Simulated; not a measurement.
# Atoms in GeS₂

GeS₂, monoclinic, space group P2₁/c (No. 14), with a = 6.737 Å, b = 16.212 Å, c = 11.835 Å and β = 90.9°. This is the relaxed structure, by PBEsol.

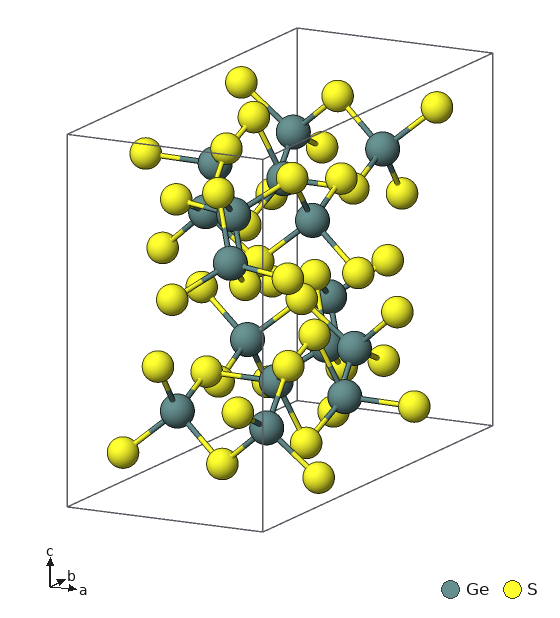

The frame is the conventional cell. Atoms beyond the cell are drawn where they complete the neighbours of those inside.

**How many S atoms surround each Ge, and how are they arranged?** Four S, at the corners of a distorted tetrahedron, 2.22–2.25 Å away.

**And seen from S: to which atoms is it bound?** To two Ge.

**Which formula do these two numbers give?** Each Ge has 4 bonds to S and each S has 2 to Ge, so there are 4/2 = 2 S for each Ge: GeS₂.

Measured cost: 8.2 min on 4 threads of Intel Xeon Platinum 8488C (Sapphire Rapids), shared host (cell relaxation, PBEsol, GeS2, 48 atoms, k-mesh 4×2×3, cutoff 420 eV).
